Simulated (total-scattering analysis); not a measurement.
# Heating zinc-blende CdS: energy and volume

512 atoms of zinc-blende CdS were heated step by step at zero pressure. The method: classical molecular dynamics, Stillinger-Weber II-VI potential (Zhou et al., Phys. Rev. B 88, 085309 (2013)). Each point is an average over 5.2 ps; the energy holds the mean potential energy and 3/2 kT of motion.

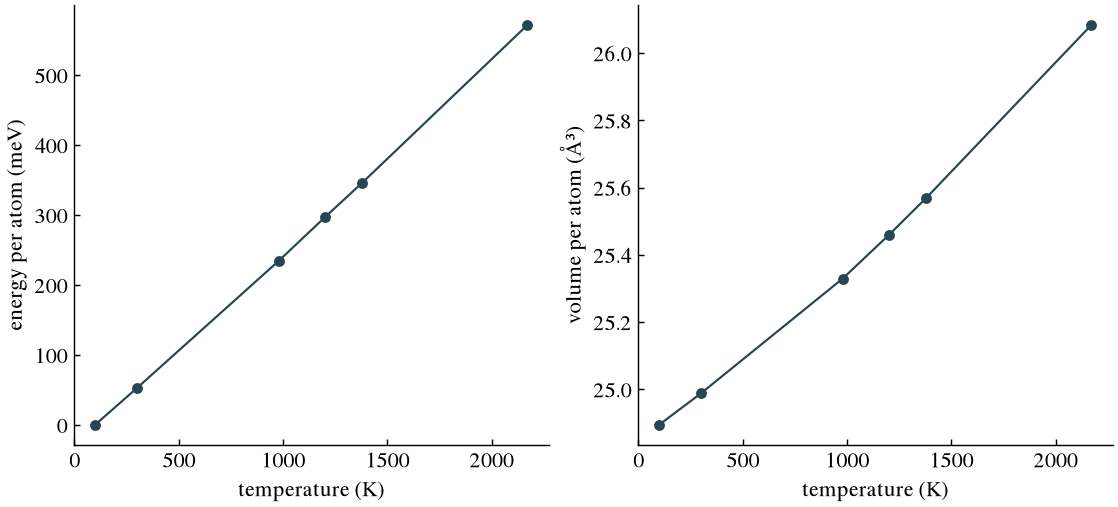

In the crystal the energy rises in a nearly straight line. Up to 980 K its slope is 3.09 k per atom (k is Boltzmann's constant). Classical mechanics gives 3 k for atoms on harmonic springs, half in motion and half in the springs: the rule of Dulong and Petit. Quantum effects, which this run leaves out, would lower it at low temperature. The volume per atom grows with it. A straight line up to 980 K means a linear expansion coefficient of 6.6 × 10⁻⁶ per K (a third of the relative slope of the volume). That is this potential's value, not a measured one. None of the runs shown melted in its few picoseconds. A small perfect crystal without a surface can be heated well beyond its melting point before it melts.

```
T (K)    state  energy from the first point (meV/atom)  volume (Å³/atom)
  100  crystal                                     0.0            24.894
  300  crystal                                    52.5            24.988
  980  crystal                                   234.3            25.329
 1200  crystal                                   296.4            25.458
 1380  crystal                                   346.0            25.569
 2170  crystal                                   571.0            26.082
```

Values given without a source come from calculations.

Run time: 25 s on 1 thread of Arm Neoverse V2, shared host (LAMMPS, dynamics of 29010 steps in all, CdS, 512 atoms).
